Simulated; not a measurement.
# LaLu3O6: one candidate of a structure search, part 2 of 4

Aim: relax a trial structure of LaLu3O6 and see where it ends.

DFT PBE, scalar-relativistic, plane waves, PAW. The steps go on from the part before.

## (3) A loose first relaxation

input.yaml reads:

```yaml
crystal:
  lattice:
    - [3.86893665, 0.0, 0.0]
    - [-1.93446832, 3.35059742, 0.0]
    - [0.0, 0.0, 12.03159407]
  atoms:
    - { symbol: La, position: [0.66666667, 0.33333333, 0.87688217] }
    - { symbol: Lu, position: [0.66666667, 0.33333333, 0.37688217] }
    - { symbol: Lu, position: [0.33333333, 0.66666667, 0.12311783] }
    - { symbol: Lu, position: [0.33333333, 0.66666667, 0.62311783] }
    - { symbol: O, position: [0.66666667, 0.33333333, 0.17705467] }
    - { symbol: O, position: [0.66666667, 0.33333333, 0.67705467] }
    - { symbol: O, position: [0.33333333, 0.66666667, 0.32294533] }
    - { symbol: O, position: [0.33333333, 0.66666667, 0.82294533] }
    - { symbol: O, position: [0.0, 0.0, 0.0] }
    - { symbol: O, position: [0.0, 0.0, 0.5] }
basis:
  ecutwfc: 420
kpoints:
  mp_grid: { grid: [6, 6, 2] }
hamiltonian:
  xc: pbe
scf:
  occupations: { method: gaussian, width: 0.1 }
  lower_state_search: "off"
output:
  forces: true
  stress: true
  eigenvalues: true
relax:
  adjacent_minimum: "off"
  f_tol: 0.04
  max_steps: 70
  cell: { stress_tol: 0.4 }
```

Command:

```bash
$ dft run input.yaml --threads 4 --pin off --max-ram 8192MiB --backend cpu --events-out ev --progress --plain --runs-dir out
```

Output:

```text
Warning: RAYON_NUM_THREADS=4 ignored (pool sized by the plan → 4); use --threads N
Engine: dft, aarch64-unknown-linux-gnu
Pseudopotentials: kind: paw
Pseudopotential: La, paw, valence charge 11, recommended cutoff 420 eV (normal), La.paw
Pseudopotential: Lu, paw, valence charge 25, recommended cutoff 420 eV (normal), Lu.paw
Pseudopotential: O, paw, valence charge 6, recommended cutoff 420 eV (normal), O.paw
Functional definition: PBE
  parameter kappa = 0.804
  parameter beta = 0.06672455060314922
  exchange = pbe_x(kappa = kappa, mu = beta*pi^2/3)
  correlation = pbe_c(beta = beta)
Crystal: 10 atoms, lattice volume = 155.969 Å³
Basis set: ecut = 420 eV, 3077 PW (Γ), exchange–correlation on 54×54×162 points (8 copies of the dense FFT grid, shifted against one another)
Bands: 74, of which v1, the nominal top of the filled ones, is band 61 counted from 1 (60 counted from 0)
Symmetry: 6 space group operations
Space group: P3m1 (ITA 156), of the structure as read, at distance tolerance 5.4e-5 Å
k-points: 14 of 72 (time reversal used)
Non-local potential: La, projectors of the file, l = 0: 3, l = 1: 2, l = 2: 2, l = 3: 3
Non-local potential: Lu, projectors of the file, l = 0: 3, l = 1: 2, l = 2: 2, l = 3: 3
Non-local potential: O, projectors of the file, l = 0: 2, l = 1: 2, l = 2: 1
PAW form: soft (Blöchl's): semilocal exchange-correlation on the pseudo side does not see the compensation charge
PAW one-centre angular grid: La, 590 points (default); XC on 64 Gauss nodes
PAW one-centre angular grid: Lu, 590 points (default); XC on 64 Gauss nodes
PAW one-centre angular grid: O, 110 points (default); XC on 64 Gauss nodes
Initial density: superposition of atomic densities (neutral atoms: chi_scale 0, normalization atom), corrected by the library's trained network
Initial wavefunctions: pseudopotential atomic-orbital guess
Functional: x = pbe(κ = 0.804, μ = 0.2195149727645171), c = pbe(β = 0.06672455060314922)
SCF iter   1: F=—  HF=-53869.724583 eV  |F-HF|=—  |Δ(HF+E_count)|=         —  Δρ=3.06e-3  dr2=5.57e-2  ethr=1.77e-3  ⟨swp⟩=6.4  Hψ=4529  notcnv=0
preconditioner: auto → Resta (q_TF=auto, 2.619 Å⁻¹)  ε∞=6.4  [insulator: Δε(μ)=3.061 eV  Ē_g=13.765 eV  σ=0.100 eV  W_gap=1.00  n_scr=52 (ndim 8)  ℏωp=32.0 eV  f_vac=0.052  D(μ)=0.00/eV (n_scr^D=0)  ε∞_Penn≈6.4]
SCF iter   2: F=—  HF=-53869.709935 eV  |F-HF|=—  |Δ(HF+E_count)|=   1.46e-2  Δρ=1.57e-3  dr2=1.77e-2  ethr=4.57e-5  ⟨swp⟩=2.9  Hψ=2221  notcnv=0  defer=21
SCF iter   3: F=—  HF=-53869.707293 eV  |F-HF|=—  |Δ(HF+E_count)|=   2.64e-3  Δρ=9.55e-4  dr2=3.36e-3  ethr=1.45e-5  ⟨swp⟩=2.8  Hψ=1593  notcnv=0  defer=21
SCF iter   4: F=—  HF=-53869.706601 eV  |F-HF|=—  |Δ(HF+E_count)|=   6.92e-4  Δρ=5.32e-4  dr2=4.35e-4  ethr=2.75e-6  ⟨swp⟩=2.2  Hψ=1824  notcnv=0  defer=21
SCF iter   5: F=—  HF=-53869.706403 eV  |F-HF|=—  |Δ(HF+E_count)|=   1.98e-4  Δρ=2.81e-4  dr2=1.26e-4  ethr=3.57e-7  ⟨swp⟩=2.8  Hψ=2124  notcnv=0  defer=32
SCF iter   6: F=—  HF=-53869.706379 eV  |F-HF|=—  |Δ(HF+E_count)|=   2.39e-5  Δρ=1.45e-4  dr2=3.78e-5  ethr=1.03e-7  ⟨swp⟩=2.1  Hψ=1794  notcnv=0  defer=32
SCF iter   7: F=—  HF=-53869.706542 eV  |F-HF|=—  |Δ(HF+E_count)|=   1.62e-4  Δρ=8.16e-5  dr2=1.00e-5  ethr=3.10e-8  ⟨swp⟩=2.0  Hψ=1885  notcnv=0  defer=78
SCF iter   8: F=—  HF=-53869.706543 eV  |F-HF|=—  |Δ(HF+E_count)|=   1.08e-6  Δρ=3.17e-5  dr2=1.71e-6  ethr=8.24e-9  ⟨swp⟩=2.3  Hψ=1841  notcnv=0  defer=78
SCF iter   9: F=—  HF=-53869.706543 eV  |F-HF|=—  |Δ(HF+E_count)|=   4.89e-7  Δρ=1.54e-5  dr2=3.16e-7  ethr=1.40e-9  ⟨swp⟩=2.1  Hψ=1846  notcnv=0  defer=78
SCF iter  10: F=—  HF=-53869.706544 eV  |F-HF|=—  |Δ(HF+E_count)|=   3.51e-7  Δρ=1.10e-5  dr2=1.83e-7  ethr=8.20e-11  ⟨swp⟩=16.3  Hψ=7564  notcnv=0
SCF iter  11: F=-53869.706544 eV  HF=-53869.706544 eV  |F-HF|=2.89e-8  |Δ(HF+E_count)|=   1.10e-8  Δρ=3.41e-6  dr2=2.33e-8  ethr=8.20e-11  ⟨swp⟩=4.3  Hψ=5637  notcnv=0
SCF 1 converged in 11 iterations: F = -53869.706544 eV  dr2 = 2.33e-8
relax step   1: F+E_penalty+E_count = -53869.70654372 eV  Δ(F+E_penalty+E_count) = +0.000e0 eV  max|allowed force component| = 1.657e0 eV/Å  Δτ_max = 0.0000 Å  P = -13.685 GPa  Ω = 155.969 Å³  (11 SCF iters, dr2 threshold 1.00e-7 eV, accepted)
[... from here on, the SCF cycles and remarks between the steps are left out ...]
relax step   2: F+E_penalty+E_count = -53870.85389603 eV  Δ(F+E_penalty+E_count) = -1.147e0 eV  max|allowed force component| = 1.460e0 eV/Å  Δτ_max = 0.1482 Å  P = +3.799 GPa  Ω = 136.772 Å³  energy of the carried Pulay correction = +6.313e-2 eV  (11 SCF iters, dr2 threshold 1.00e-6 eV, accepted)
relax step   3: F+E_penalty+E_count = -53870.81530067 eV  Δ(F+E_penalty+E_count) = +3.860e-2 eV  max|allowed force component| = 1.055e0 eV/Å  Δτ_max = 0.1953 Å  P = -0.277 GPa  Ω = 139.489 Å³  energy of the carried Pulay correction = +5.370e-2 eV  (11 SCF iters, dr2 threshold 1.00e-6 eV, rejected (line search))
relax step   4: F+E_penalty+E_count = -53870.98429368 eV  Δ(F+E_penalty+E_count) = -1.304e-1 eV  max|allowed force component| = 4.386e-1 eV/Å  Δτ_max = 0.0926 Å  P = -0.594 GPa  Ω = 139.602 Å³  energy of the carried Pulay correction = +5.331e-2 eV  (14 SCF iters, accepted)
relax step   5: F+E_penalty+E_count = -53870.97616182 eV  Δ(F+E_penalty+E_count) = +8.132e-3 eV  max|allowed force component| = 9.182e-1 eV/Å  Δτ_max = 0.0532 Å  P = +0.485 GPa  Ω = 139.576 Å³  energy of the carried Pulay correction = +5.340e-2 eV  (9 SCF iters, dr2 threshold 1.00e-6 eV, rejected (line search))
relax step   6: F+E_penalty+E_count = -53871.00765910 eV  Δ(F+E_penalty+E_count) = -2.337e-2 eV  max|allowed force component| = 1.466e-1 eV/Å  Δτ_max = 0.0266 Å  P = -0.116 GPa  Ω = 139.622 Å³  energy of the carried Pulay correction = +5.324e-2 eV  (11 SCF iters, accepted)
relax step   7: F+E_penalty+E_count = -53871.01100900 eV  Δ(F+E_penalty+E_count) = -3.350e-3 eV  max|allowed force component| = 6.186e-2 eV/Å  Δτ_max = 0.0195 Å  P = +0.004 GPa  Ω = 139.721 Å³  energy of the carried Pulay correction = +5.290e-2 eV  (7 SCF iters, dr2 threshold 1.00e-6 eV, accepted)
relax step   8: F+E_penalty+E_count = -53871.01094467 eV  Δ(F+E_penalty+E_count) = +6.433e-5 eV  max|allowed force component| = 3.344e-2 eV/Å  Δτ_max = 0.0085 Å  P = -0.036 GPa  Ω = 139.840 Å³  energy of the carried Pulay correction = +5.249e-2 eV  (7 SCF iters, dr2 threshold 2.39e-7 eV, accepted)
relax step   9: F+E_penalty+E_count = -53870.98051855 eV  Δ(F+E_penalty+E_count) = +3.043e-2 eV  max|allowed force component| = 3.686e-2 eV/Å  Δτ_max = 0.0000 Å  P = -0.433 GPa  Ω = 139.840 Å³  stress off target by 4.55e-1 GPa  SCF on the basis re-selected at this cell (its energy is not comparable with the rows above)  (7 SCF iters)
relax step  10: F+E_penalty+E_count = -53870.98261916 eV  Δ(F+E_penalty+E_count) = -2.101e-3 eV  max|allowed force component| = 1.904e-2 eV/Å  Δτ_max = 0.0040 Å  P = -0.049 GPa  Ω = 139.439 Å³  energy of the carried Pulay correction = +1.425e-3 eV  (6 SCF iters, dr2 threshold 5.17e-7 eV, accepted)
relax step  11: F+E_penalty+E_count = -53870.98113978 eV  Δ(F+E_penalty+E_count) = +1.479e-3 eV  max|allowed force component| = 1.893e-2 eV/Å  Δτ_max = 0.0000 Å  P = -0.061 GPa  Ω = 139.439 Å³  stress off target by 7.53e-2 GPa  SCF on the basis re-selected at this cell (its energy is not comparable with the rows above)  (6 SCF iters)
basis re-selected at this cell: Δ(F+E_penalty+E_count) = +1.479e-3 eV, ΔP = -0.012 GPa vs the last step (what re-selecting the basis moved, of the pressure what is left beyond the Pulay correction that the steps carried, after the strain that the cell walked since its last selection, with what the two solves' SCF thresholds leave and, on support functions, any second-order correction that the steps lacked; it is no measure of the basis error at this ecutwfc). This SCF's stress stands 7.53e-2 GPa from its target on what of the cell is left free (relax.cell.stress_tol is 4.00e-1 GPa) and its largest allowed force component is 1.89e-2 eV/Å (relax.f_tol is 4.00e-2 eV/Å): within both
SCF converged after 6 iterations
Free energy (F): -53870.981140 eV
Harris-Foulkes:  -53870.981140 eV  (|F-HF|=1.41e-9)
Internal energy: -53870.981140 eV  (E = F + TS)
E sigma→0 (E₀):  -53870.981140 eV
Fermi energy:    14.049238 eV
--- Per-component energies (eV) ---
  E_band       = 216.707974
  E_kinetic    = 2505.547517
  E_local      = -24968.931893  (includes V_loc(G=0)·N_el)
  E_nonlocal   = 2113.824785
  E_hartree    = 10640.221076
  E_xc         = -1244.272959
  E_vxc        = -1497.495568  (∫ρ·V_xc dr)
  E_paw        = -28486.577822  (= ΣΔE_a)
  E_vpaw       = 783.309143  (= ΣTr[D̂ρ^β])
  E_aug_tail   = 0.014609  (compensation charges beyond the density's cutoff)
  E_ewald      = -14430.806454
  E_smearing   = -0.000000  (= −TS)
  E_closure    = 0.000000  (closes the sum)
  Σ components = -53870.981140   (vs F -53870.981140, Δ=0.00e0)
--- Forces (eV/Å), atoms counted from 1 ---
  atom   1  La    -0.00000000     0.00000000     0.00878264
  atom   2  Lu     0.00000000     0.00000000     0.01892840
  atom   3  Lu    -0.00000000     0.00000000    -0.00507639
  atom   4  Lu    -0.00000000     0.00000000    -0.01617430
  atom   5  O      0.00000000     0.00000000     0.00829109
  atom   6  O      0.00000000     0.00000000     0.01473851
  atom   7  O     -0.00000000     0.00000000    -0.01822239
  atom   8  O     -0.00000000     0.00000000    -0.01107894
  atom   9  O     -0.00000000    -0.00000000    -0.00217485
  atom  10  O     -0.00000000     0.00000000     0.00201072
  max |Σ_I F_I| component: 2.45e-5 eV/Å
--- Stress (GPa, compression-positive) ---
       -0.075316       0.000000       0.000000
        0.000000      -0.075316      -0.000000
        0.000000      -0.000000      -0.031573
  P = ⅓ Tr σ = -0.0607 GPa (-0.607 kbar)
--- Band table (eV; the first three rows and the last of 14) ---
  k-point 0: bands = ["-41.6383", "-41.5224", "-41.3215", "-17.8914", "-12.7303", "-12.3837", "-12.2931", "-12.2931", "-12.2115", "-12.1357", "-12.1357", "-11.9458", "-11.9458", "-5.1477", "-4.7993", "-4.3153", "-4.0105", "-3.7120", "-3.0692", "-1.1382", "-1.1382", "-0.2657", "8.5166", "8.6994", "8.6994", "8.8849", "9.0709", "9.0709", "9.1293", "9.1293", "9.1637", "9.4406", "9.4406", "9.5596", "9.6260", "9.6921", "9.6921", "9.7415", "9.7415", "9.7567", "9.7634", "9.7776", "9.7776", "9.8660", "9.8971", "9.9571", "9.9571", "10.0701", "10.0701", "10.0909", "10.0917", "10.2685", "10.2940", "10.2940", "10.8258", "11.0646", "11.2074", "11.2074", "11.8277", "11.8277", "12.1050", "16.0453", "16.5092", "17.0496", "17.0496", "17.2056", "17.4612", "17.4612", "17.5792", "17.6401", "17.6915", "17.6915", "17.7897", "18.1184"]
[... 3 lines left out ...]
--- Relaxed structure (9 steps of the walk, 7 accepted, 2 SCFs on fresh bases) ---
  F+E_penalty+E_count = -53870.98113978 eV   max|allowed force component| = 1.893e-2 eV/Å   (the final SCF, on the basis selected at the relaxed cell)
  cell:  # Å, volume = 139.4390 Å³
    - [3.6914131731153663, -2.7542947620776053e-9, -4.5679971643837435e-18]
    - [-1.8457065841723936, 3.196857585159578, 9.135994316960632e-18]
    - [-1.420552790930902e-17, 2.4604696087260935e-17, 11.81594329545841]
  atoms:
    - { symbol: La, position: [0.6666666666666665, 0.33333333333333326, 0.8822734626693496] }
    - { symbol: Lu, position: [0.6666666666666665, 0.33333333333333326, 0.3790073701205593] }
    - { symbol: Lu, position: [0.3333333333333333, 0.6666666666666666, 0.14007654502037664] }
    - { symbol: Lu, position: [0.3333333333333333, 0.6666666666666666, 0.6195002038761008] }
    - { symbol: O, position: [0.6666666666666665, 0.33333333333333326, 0.18184142507899764] }
    - { symbol: O, position: [0.6666666666666665, 0.33333333333333326, 0.6602850495461121] }
    - { symbol: O, position: [0.3333333333333333, 0.6666666666666666, 0.326066323249001] }
    - { symbol: O, position: [0.3333333333333333, 0.6666666666666666, 0.8098887236551174] }
    - { symbol: O, position: [9.861693689313133e-28, -1.1446286886623369e-18, 0.009945900248791486] }
    - { symbol: O, position: [-8.80979129321741e-28, 1.022534874654527e-18, 0.491114996535593] }
```

Run time: 86 s. Hardware: 4 threads of Arm Neoverse V1, shared host; peak memory 0.54 GiB.

The steps of the relaxation:

```
step  energy from step 1 (eV/cell)  largest force component (eV/Å)  pressure (GPa)  volume (Å³)
   1                        0.0000                          1.6566          -13.69       155.97
   2                       -1.1474                          1.4596            3.80       136.77
   3                       -1.1088                          1.0546           -0.28       139.49
   4                       -1.2778                          0.4386           -0.59       139.60
   5                       -1.2696                          0.9182            0.49       139.58
   6                       -1.3011                          0.1466           -0.12       139.62
   7                       -1.3045                          0.0619            0.00       139.72
   8                       -1.3044                          0.0334           -0.04       139.84
   9                       -1.2740                          0.0369           -0.43       139.84
  10                       -1.2761                          0.0190           -0.05       139.44
  11                       -1.2746                          0.0189           -0.06       139.44
```

Step 1 is the start. Steps 9, 11 each repeat the geometry before them on a plane-wave basis chosen anew, so the energy can jump there without any move. Steps 3, 5 were tried and not accepted.

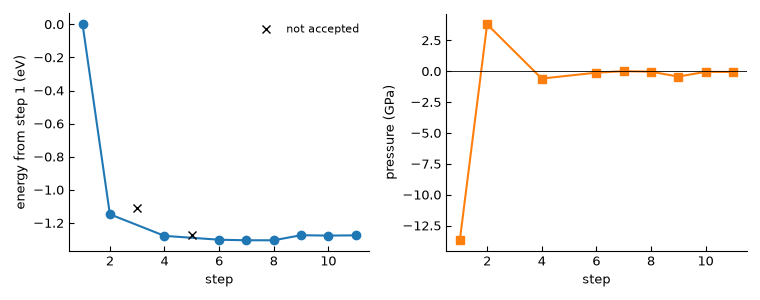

Energy and pressure along the relaxation.

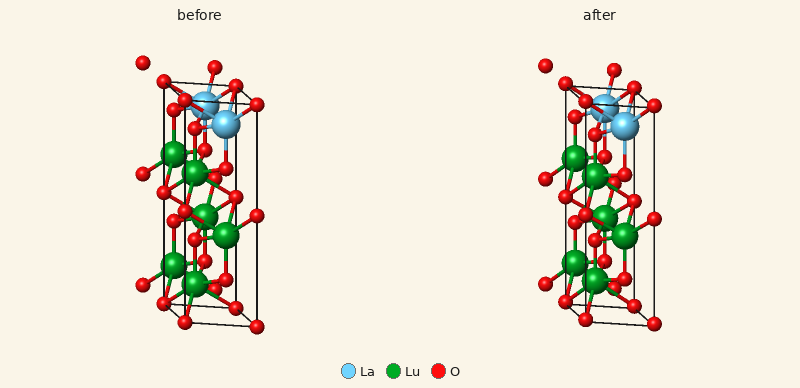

The structure before (left) and after (right) the relaxation, drawn at the same scale.

|  | before | after | change |
| --- | --- | --- | --- |
| a (Å) | 3.869 | 3.691 | -4.6 % |
| b (Å) | 3.869 | 3.691 | -4.6 % |
| c (Å) | 12.032 | 11.816 | -1.8 % |
| volume (Å³/atom) | 15.60 | 13.94 | -10.6 % |
| shortest distance (Å) | 2.326 | 2.185 | -6.1 % |
| space group (0.01 Å) | P3m1 | P3m1 | same |

The run keeps the 6 symmetry operations of the start, so it could not have lowered the symmetry.

[end of part 2 of 4]
